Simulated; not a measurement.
# The crystal structure of K

K, cubic, space group Pm3̄m (No. 221); a = 4.229 Å. This is the relaxed structure, by PBEsol.

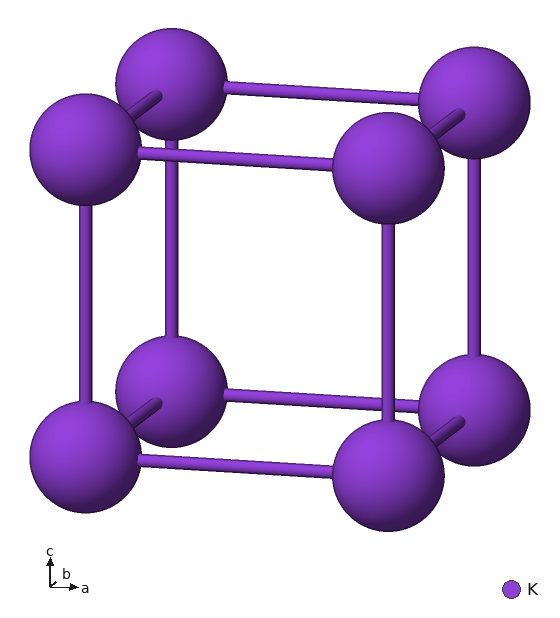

Each K has six K neighbours, 4.23 Å away, at the corners of a regular octahedron.

With 1 formula unit in a cell of 75.6 Å³ the density is 0.86 g/cm³. K normally takes another structure (Im3̄m).

The underlying crystal structure is not the ambient form of K, or its cell was measured under non-ambient conditions.

Measured cost: 1.7 s on 4 threads of Arm Neoverse V2, shared host (cell relaxation, PBEsol, K, 1 atom, k-mesh 12×12×12, cutoff 420 eV).
